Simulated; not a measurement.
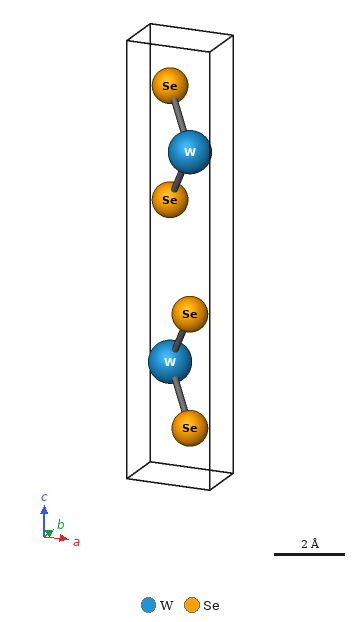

Fig. 1: The structure (ball-and-stick view of the cell of the calculation, seen slightly off an axis). An atom can appear more than once, as a periodic image. Near neighbours in the periodic cell (some may lie outside the picture): W has 6 Se at 2.51 Å; Se has 3 W at 2.51 Å.

Single-point calculation of WSe2

WSe2 (P6₃/mmc, 6 atoms in the cell), computed with DFT, LDA, all-electron LAPW, scalar-relativistic; levels at fixed fractional wave vectors of a strained or displaced cell, no spin polarisation.

The structure derives from an entry of the Crystallography Open Database. It belongs to a series of runs on one base structure; here: film at in-plane strain -0.005.

### Input file
```yaml
crystal:
  lattice:
    - [3.23345204865, 0.0, 0.0]
    - [-1.61672602432, 2.80025161605, 0.0]
    - [0.0, 0.0, 12.85143870606]
  atoms:
    - { symbol: W, position: [0.333333333333, 0.666666666667, 0.25] }
    - { symbol: W, position: [0.666666666667, 0.333333333333, 0.75] }
    - { symbol: Se, position: [0.333333333333, 0.666666666667, 0.619807585937] }
    - { symbol: Se, position: [0.666666666667, 0.333333333333, 0.119807585937] }
    - { symbol: Se, position: [0.333333333333, 0.666666666667, 0.880192414063] }
    - { symbol: Se, position: [0.666666666667, 0.333333333333, 0.380192414063] }
kpoints:
  mp_grid: { grid: [8, 8, 2] }
scf:
  occupations: { method: fixed }
  convergence: { dr2_threshold: 1.0e-10 }
hamiltonian:
  xc: lda
  pseudopotentials: { kind: all_electron, lapw: { basis_error: 0.0005 } }
output:
  forces: true
  stress: true
  eigenstates:
    kpoints:
      - [0.0, 0.0, 0.0]
      - [-0.363201352, 0.181600676, 0.0]
      - [-0.181600676, -0.181600676, 0.0]
      - [-0.181600676, 0.363201352, 0.0]
      - [-0.666666667, 0.333333333, 0.0]
      - [0.0, 0.0, -0.5]
      - [-0.5, 0.0, 0.0]
      - [-0.5, 0.5, 0.0]
      - [0.0, -0.5, 0.0]
      - [-0.5, 0.0, -0.5]
      - [-0.5, 0.5, -0.5]
      - [0.0, -0.5, -0.5]
  eigenvalues: true
```

Machine: 1 thread of Arm Neoverse V2, 24 GiB of memory available, shared host.

Launched with:
```bash
dft run input.yaml --threads 1 --pin off --max-ram 3072MiB --backend cpu --events-out ev --progress --plain --runs-dir out
```

### The program's output
```
LAPW: plane waves up to 9.541 Å⁻¹, error target 5.0e-4 eV per atom; small_component_spin mean_spin; Se in spheres of 1.196 Å, 24 of its electrons in bands, Dirac shells []; W in spheres of 1.311 Å, 44 of its electrons in bands, Dirac shells [] (how accurate: hamiltonian.pseudopotentials.lapw.basis_error, Limitations)
Engine: dft, aarch64-unknown-linux-gnu
Pseudopotentials: kind: all_electron
Pseudopotential: W, LAPW, valence charge 44, lapw/all_electron/scalar/gaussian/W, Koelling and Harmon's equation, gaussian nucleus
Pseudopotential: Se, LAPW, valence charge 24, lapw/all_electron/scalar/gaussian/Se, Koelling and Harmon's equation, gaussian nucleus
Functional definition: SPW92
  exchange = slater_x
  correlation = pw_c
davidson cushion auto → on  (no smearing: the cushion is to keep the highest requested band from converging to the state above it; pin scf.eigensolver.cushion to override)
Crystal: 6 atoms, lattice volume = 116.363 Å³
Basis set: ecut = 346.85974212967534 eV, 1683 PW (Γ), exchange–correlation at level 2
Bands: 111, of which v1, the nominal top of the filled ones, is band 92 counted from 1 (91 counted from 0)
Symmetry: 24 space group operations
Space group: P63/mmc (ITA 194), of the structure as read, at distance tolerance 4.9e-5 Å
k-points: 20 of 128
Non-local potential: W, projectors of the file, none
Non-local potential: Se, projectors of the file, none
Initial density: superposition of atomic densities (chi_scale 0.1, normalization cell, long waves kept (reshape's long-wave potential 0.09 eV rms))
Initial wavefunctions: plane waves of lowest kinetic energy (no species holds an atomic orbital)
Functional: x = slater, c = lda
iter 1 solved again at ethr=1.12e-3 eV; its pass at ethr=1.00e-1 eV (dr2=2.05e0 eV) is discarded
SCF iter   1: F=—  HF=-1142059.010574 eV  |F-HF|=—  |Δ(HF+E_count)|=         —  Δρ=2.79e-2  dr2=2.05e0  ethr=1.12e-3  ⟨swp⟩=2.0  Hψ=13647  notcnv=0
preconditioner: auto → Resta (q_TF=auto, 2.945 Å⁻¹)  ε∞=2.6  [insulator: Δε(μ)=1.083 eV  Ē_g=21.803 eV  n_scr=54 (ndim 8)  ℏωp=27.5 eV  f_vac=0.135  ε∞_Penn≈2.6]
SCF iter   2: F=—  HF=-1142058.435631 eV  |F-HF|=—  |Δ(HF+E_count)|=   5.75e-1  Δρ=1.44e-2  dr2=2.80e-1  ethr=1.12e-3  ⟨swp⟩=3.0  Hψ=6987  notcnv=0
SCF iter   3: F=—  HF=-1142058.353824 eV  |F-HF|=—  |Δ(HF+E_count)|=   8.18e-2  Δρ=4.45e-3  dr2=5.58e-2  ethr=1.52e-4  ⟨swp⟩=2.6  Hψ=6925  notcnv=0
SCF iter   4: F=—  HF=-1142058.337590 eV  |F-HF|=—  |Δ(HF+E_count)|=         —  Δρ=2.43e-3  dr2=1.32e-2  ethr=3.03e-5  ⟨swp⟩=3.0  Hψ=7009  notcnv=0
the basis was enlarged: its passes take 381.9 KiB over the memory plan, 1 of 1 planned eigensolver slots
SCF iter   5: F=—  HF=-1142058.337391 eV  |F-HF|=—  |Δ(HF+E_count)|=   2.00e-4  Δρ=8.89e-4  dr2=2.87e-3  ethr=7.18e-6  ⟨swp⟩=2.6  Hψ=6920  notcnv=0
iter 6 solved again at ethr=8.99e-8 eV; its pass at ethr=1.56e-6 eV (dr2=1.65e-4 eV) is discarded
SCF iter   6: F=—  HF=-1142058.335983 eV  |F-HF|=—  |Δ(HF+E_count)|=   1.41e-3  Δρ=3.37e-4  dr2=1.65e-4  ethr=8.99e-8  ⟨swp⟩=2.0  Hψ=11805  notcnv=0
SCF iter   7: F=—  HF=-1142058.336008 eV  |F-HF|=—  |Δ(HF+E_count)|=   2.51e-5  Δρ=1.08e-4  dr2=2.70e-5  ethr=8.99e-8  ⟨swp⟩=2.9  Hψ=6946  notcnv=0
SCF iter   8: F=—  HF=-1142058.336009 eV  |F-HF|=—  |Δ(HF+E_count)|=   4.15e-7  Δρ=2.82e-5  dr2=1.46e-6  ethr=1.47e-8  ⟨swp⟩=3.0  Hψ=7069  notcnv=0
SCF iter   9: F=—  HF=-1142058.336009 eV  |F-HF|=—  |Δ(HF+E_count)|=   2.73e-7  Δρ=6.05e-6  dr2=7.95e-8  ethr=7.93e-10  ⟨swp⟩=3.0  Hψ=7083  notcnv=0
SCF iter  10: F=—  HF=-1142058.336009 eV  |F-HF|=—  |Δ(HF+E_count)|=   5.98e-8  Δρ=2.65e-6  dr2=9.48e-9  ethr=4.32e-11  ⟨swp⟩=3.0  Hψ=7071  notcnv=0
SCF iter  11: F=—  HF=-1142058.336009 eV  |F-HF|=—  |Δ(HF+E_count)|=   5.59e-9  Δρ=7.77e-7  dr2=7.64e-10  ethr=3.14e-11 (applied; sched 5.15e-12)  ⟨swp⟩=3.0  Hψ=6993  notcnv=0
SCF iter  12: F=-1142058.336009 eV  HF=-1142058.336009 eV  |F-HF|=0.00e0  |Δ(HF+E_count)|=   1.40e-9  Δρ=1.08e-7  dr2=2.00e-11  ethr=3.08e-11 (applied; sched 1.00e-12)  ⟨swp⟩=2.0  Hψ=6900  notcnv=0
SCF 1 converged in 12 iterations: F = -1142058.336009 eV  dr2 = 2.00e-11
```

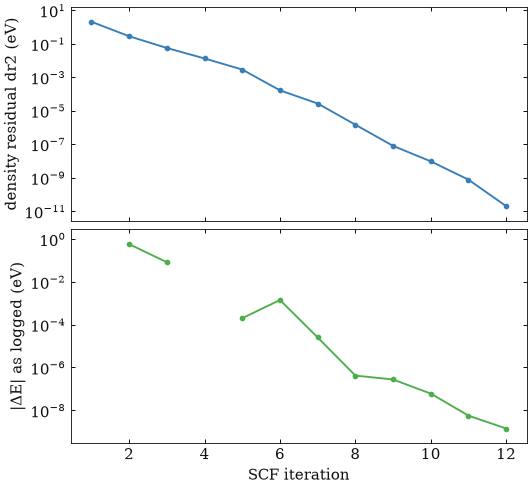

Fig. 2: Convergence of the self-consistent field: density residual dr2 and size of the energy change against the SCF iteration. The residual falls at every step.

```
NSCF: frozen V_eff on 12 k-points
SCF converged after 12 iterations
Free energy (F): -1142058.336009 eV
Harris-Foulkes:  -1142058.336009 eV  (|F-HF|=0.00e0)
Internal energy: -1142058.336009 eV  (E = F + TS)
E sigma→0 (E₀):  -1142058.336009 eV
Fermi energy:    15.655419 eV
--- Per-component energies (eV) ---
  E_band       = -15643.665747
  E_kinetic    = 1253263.508556
  E_xc         = -26392.047867
  E_electrostatic = -2368929.796698  (all electrons and nuclei)
  E_smearing   = -0.000000  (= −TS)
  E_closure    = 0.000000  (closes the sum)
  E_atoms      = -1142012.768069  (free atoms, spherical and without spin; not in F)
  Σ components = -1142058.336009   (vs F -1142058.336009, Δ=0.00e0)
  Basis errors (estimates in eV, not in F): energy 2.0e-4 per atom: plane waves 1.8e-4 (1.0e-4 summed), levels above the bands 0.0e0, relativity 7.6e-9, radial functions 2.0e-5, core shells 1.0e-7; eigenvalues (radial functions only) 6.9e-7; not estimated: angular momenta, meshes, grids; target (lapw.basis_error) 5.0e-4; muffin-tin radii Se 1.196 Å, W 1.311 Å
--- Forces (eV/Å), atoms counted from 1 ---
  atom   1  W      0.00000000    -0.00000000     0.00000000
  atom   2  W      0.00000000     0.00000000     0.00000000
  atom   3  Se     0.00000000     0.00000000    -0.00336149
  atom   4  Se    -0.00000000    -0.00000000    -0.00336149
  atom   5  Se     0.00000000    -0.00000000     0.00336149
  atom   6  Se    -0.00000000    -0.00000000     0.00336149
  max |Σ_I F_I| component: 9.25e-18 eV/Å
--- Stress (GPa, compression-positive) ---
        1.313012      -0.000000       0.000000
       -0.000000       1.313012       0.000000
        0.000000       0.000000       0.033370
  P = ⅓ Tr σ = 0.8865 GPa (8.865 kbar)
--- Band table (eV; the first three rows and the last of 20) ---
  k-point 0: bands = ["-401.5644", "-401.5644", "-401.5555", "-401.5555", "-401.5555", "-401.5555", "-217.1649", "-217.1649", "-217.1649", "-217.1649", "-217.1522", "-217.1522", "-217.1520", "-217.1520", "-217.1520", "-217.1520", "-191.4437", "-191.4437", "-191.4437", "-191.4437", "-131.4938", "-131.4938", "-131.4938", "-131.4938", "-131.4938", "-131.4938", "-131.4938", "-131.4938", "-131.4578", "-131.4578", "-131.4578", "-131.4578", "-58.4567", "-58.4567", "-32.2643", "-32.2643", "-32.2642", "-32.2642", "-32.2635", "-32.2635", "-32.2634", "-32.2634", "-32.2394", "-32.2394", "-32.2390", "-32.2390", "-32.2383", "-32.2383", "-32.2380", "-32.2380", "-32.2292", "-32.2288", "-32.2270", "-32.2266", "-22.7871", "-22.7871", "-22.5957", "-22.5957", "-22.5957", "-22.5957", "-12.7650", "-12.7650", "-12.7650", "-12.7650", "-12.7530", "-12.7530", "-12.7518", "-12.7518", "-12.7518", "-12.7518", "-12.7504", "-12.7504", "-12.7382", "-12.7382", "0.1418", "0.4290", "1.3412", "1.8231", "8.2984", "9.5110", "11.8160", "13.0341", "13.0341", "13.0515", "13.0515", "14.2101", "14.2101", "14.2687", "14.2687", "14.3636", "14.6225", "15.6554", "18.4824", "18.4824", "18.5402", "18.5402", "18.5689", "18.5689", "18.8026", "18.8026", "20.4196", "21.0832", "23.5754", "24.0921", "24.1255", "25.6754", "26.0249", "26.0249", "26.6084", "26.6084", "26.8518"]
  k-point 1: bands = ["-401.5644", "-401.5644", "-401.5555", "-401.5555", "-401.5555", "-401.5555", "-217.1649", "-217.1649", "-217.1649", "-217.1649", "-217.1522", "-217.1522", "-217.1520", "-217.1520", "-217.1520", "-217.1520", "-191.4437", "-191.4437", "-191.4437", "-191.4437", "-131.4938", "-131.4938", "-131.4938", "-131.4938", "-131.4938", "-131.4938", "-131.4938", "-131.4938", "-131.4578", "-131.4578", "-131.4578", "-131.4578", "-58.4567", "-58.4567", "-32.2642", "-32.2642", "-32.2642", "-32.2642", "-32.2635", "-32.2635", "-32.2635", "-32.2635", "-32.2393", "-32.2393", "-32.2393", "-32.2393", "-32.2381", "-32.2381", "-32.2381", "-32.2381", "-32.2290", "-32.2290", "-32.2268", "-32.2268", "-22.7871", "-22.7871", "-22.5957", "-22.5957", "-22.5957", "-22.5957", "-12.7650", "-12.7650", "-12.7650", "-12.7650", "-12.7530", "-12.7530", "-12.7518", "-12.7518", "-12.7518", "-12.7518", "-12.7504", "-12.7504", "-12.7382", "-12.7382", "0.2621", "0.2621", "1.6021", "1.6021", "8.7976", "8.7976", "12.9091", "12.9091", "13.0427", "13.0427", "13.0427", "13.0427", "14.2394", "14.2394", "14.2394", "14.2394", "15.4216", "15.4216", "18.4873", "18.4873", "18.4873", "18.4873", "18.7091", "18.7091", "18.7091", "18.7091", "20.7792", "20.7792", "23.8209", "23.8209", "24.6545", "24.6545", "26.2857", "26.2857", "26.2857", "26.2857", "27.3802"]
  k-point 2: bands = ["-401.5644", "-401.5644", "-401.5555", "-401.5555", "-401.5555", "-401.5555", "-217.1649", "-217.1649", "-217.1649", "-217.1649", "-217.1522", "-217.1522", "-217.1520", "-217.1520", "-217.1520", "-217.1520", "-191.4437", "-191.4437", "-191.4437", "-191.4437", "-131.4938", "-131.4938", "-131.4938", "-131.4938", "-131.4938", "-131.4938", "-131.4938", "-131.4938", "-131.4578", "-131.4578", "-131.4578", "-131.4578", "-58.4548", "-58.4548", "-32.2641", "-32.2640", "-32.2637", "-32.2636", "-32.2634", "-32.2634", "-32.2627", "-32.2626", "-32.2396", "-32.2396", "-32.2392", "-32.2392", "-32.2388", "-32.2384", "-32.2384", "-32.2380", "-32.2288", "-32.2285", "-32.2266", "-32.2262", "-22.7783", "-22.7783", "-22.6383", "-22.6383", "-22.6055", "-22.6055", "-12.7652", "-12.7652", "-12.7644", "-12.7644", "-12.7526", "-12.7526", "-12.7520", "-12.7520", "-12.7517", "-12.7517", "-12.7498", "-12.7498", "-12.7397", "-12.7397", "0.3929", "0.6783", "1.4816", "1.9366", "8.6167", "9.8273", "11.6096", "12.3342", "12.3812", "13.2419", "13.2703", "13.3052", "13.8085", "13.8819", "14.0652", "14.4346", "14.8489", "15.2684", "17.7585", "18.0794", "18.1825", "18.2352", "18.2631", "18.5266", "18.8146", "18.9796", "21.5709", "22.1634", "24.1370", "24.6187", "25.1190", "25.2831", "25.5510", "25.7846", "26.2490", "26.8482", "26.9589"]
  k-point 19: bands = ["-401.5644", "-401.5644", "-401.5555", "-401.5555", "-401.5555", "-401.5555", "-217.1649", "-217.1649", "-217.1649", "-217.1649", "-217.1522", "-217.1522", "-217.1520", "-217.1520", "-217.1520", "-217.1520", "-191.4437", "-191.4437", "-191.4437", "-191.4437", "-131.4938", "-131.4938", "-131.4938", "-131.4938", "-131.4938", "-131.4938", "-131.4938", "-131.4938", "-131.4578", "-131.4578", "-131.4578", "-131.4578", "-58.4420", "-58.4420", "-32.2628", "-32.2628", "-32.2614", "-32.2614", "-32.2598", "-32.2598", "-32.2598", "-32.2598", "-32.2415", "-32.2415", "-32.2406", "-32.2406", "-32.2394", "-32.2394", "-32.2393", "-32.2393", "-32.2263", "-32.2263", "-32.2237", "-32.2237", "-22.8312", "-22.8312", "-22.7490", "-22.7490", "-22.7204", "-22.7204", "-12.7647", "-12.7647", "-12.7621", "-12.7621", "-12.7563", "-12.7563", "-12.7550", "-12.7550", "-12.7494", "-12.7494", "-12.7461", "-12.7461", "-12.7436", "-12.7436", "2.7342", "2.7342", "2.8230", "2.8230", "9.5763", "9.5763", "9.8014", "9.8014", "11.0565", "11.0565", "11.5109", "11.5109", "12.2174", "12.2174", "12.9527", "12.9527", "15.1706", "15.1706", "17.3911", "17.3911", "18.1445", "18.1445", "18.8465", "18.8465", "20.1297", "20.1297", "21.5709", "21.5709", "22.6834", "22.6834", "24.2255", "24.2255", "26.2908", "26.2908", "27.0491", "27.0491", "27.3259"]
```

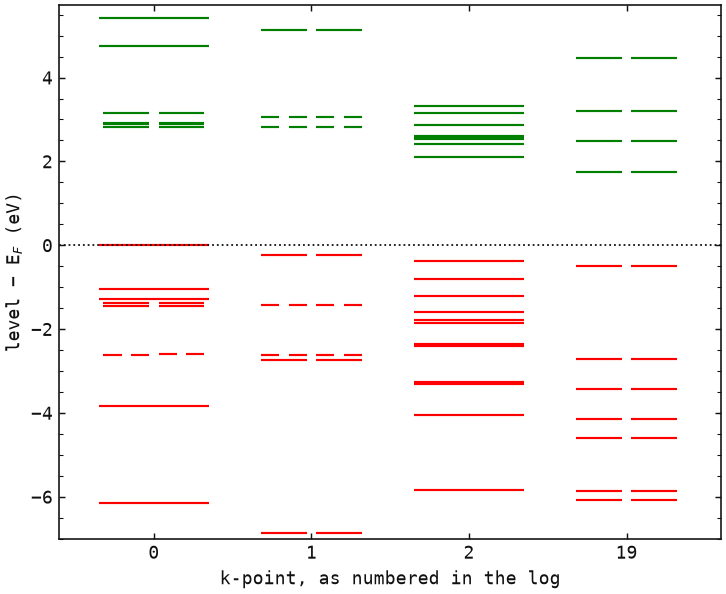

Fig. 3: Kohn–Sham levels near the Fermi level (dotted) at the few k-points that the log prints; levels within 0.02 eV of each other stand side by side. Among these points the highest filled and lowest empty levels are 1.74 eV apart; the gap on the full mesh, 1.02 eV, has an edge at a point that isn't printed.

### Key numbers

| quantity | value |
| --- | --- |
| outcome | converged |
| space group (tolerance 0.01 Å) | P6₃/mmc (194) |
| electrons in bands (core shells apart) | 184 |
| free energy | −1142058.3360 eV |
| Fermi energy | 15.655 eV |
| gap on the k-point mesh | 1.02 eV |
| pressure | 0.89 GPa |
| largest force (length of the vector) | 0.003 eV/Å |
| wall time | 2.8 min |
| peak memory | 0.8 GiB |

### Notes

Spin–orbit coupling is left out, which matters for W.
